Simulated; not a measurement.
# Neighbours in LaPb₃, shell by shell

LaPb₃, cubic, space group Pm3̄m (No. 221), with a = 4.882 Å. The picture shows the structure after relaxing cell and atoms with PBEsol.

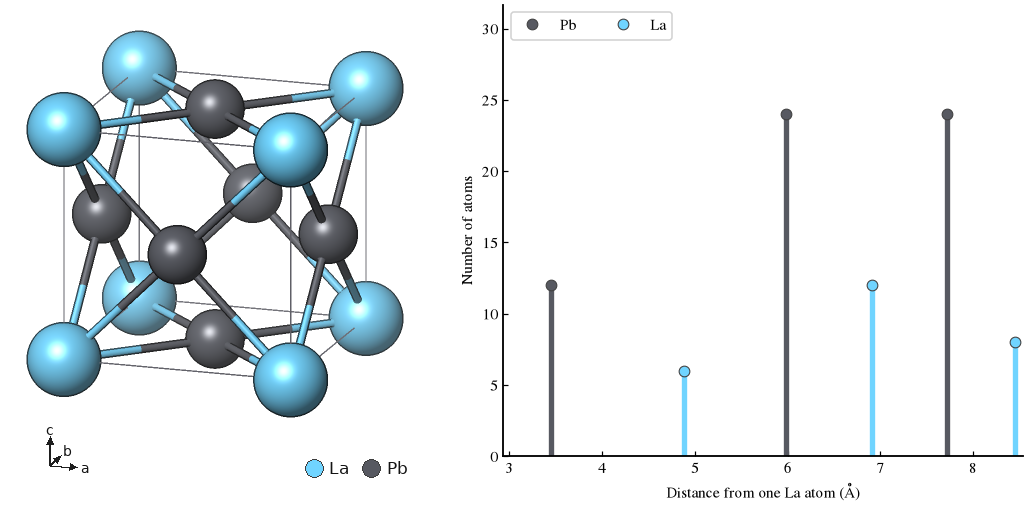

Counting outward from one La, the atoms come in shells: 12 Pb at 3.45 Å, 6 La at 4.88 Å, 24 Pb at 5.98 Å and 12 La at 6.90 Å. A pair distribution function has its peaks at these distances, each broadened by the atoms' motion. The nearest other La atoms lie 4.88 Å away, 1.41 times as far as the first shell.

```
distance (Å)  element  atoms
       3.452       Pb     12
       4.882       La      6
       5.979       Pb     24
       6.904       La     12
       7.718       Pb     24
       8.455       La      8
```

The structure is taken as given: this run doesn't tell whether it is the form that the compound takes at room conditions.

Cost of the run (cell relaxation, PBEsol, LaPb3, 4 atoms, k-mesh 8×8×8, cutoff 420 eV): 31 s of wall time on 1 thread of Arm Neoverse V2, shared host.
